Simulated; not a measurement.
# Atoms in Tl₂Te₃O₇

Tl₂Te₃O₇, triclinic, space group P1̄ (No. 2); a = 6.810 Å, b = 7.395 Å, c = 9.909 Å, α = 92.4°, β = 110.0° and γ = 111.9°. This is the relaxed structure, by PBEsol.

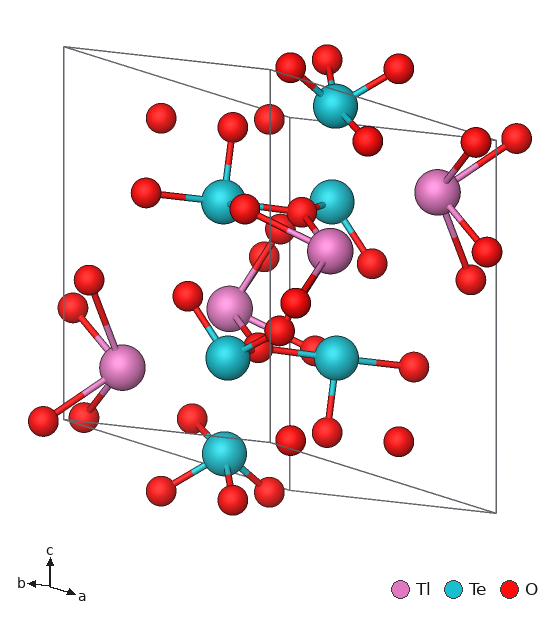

The frame is the conventional cell. Atoms beyond the cell are drawn where they complete the neighbours of those inside.

Around each Tl lie four O, 2.46–2.85 Å away. Of the 6 Te atoms in the cell, 4 have four O neighbours, 1.86–2.21 Å away. The other 2 have three O neighbours, 1.86–1.93 Å away. Taken together, the bonds run through the whole crystal in three dimensions.

With 2 formula units in a cell of 426.6 Å³ the density is 7.03 g/cm³. The run says nothing on whether this crystal structure is the stable one.

Cost of the run (cell relaxation, PBEsol, Tl2Te3O7, 24 atoms, k-mesh 5×4×3, cutoff 420 eV): 7.9 min of wall time on 4 threads of Arm Neoverse V1, shared host.
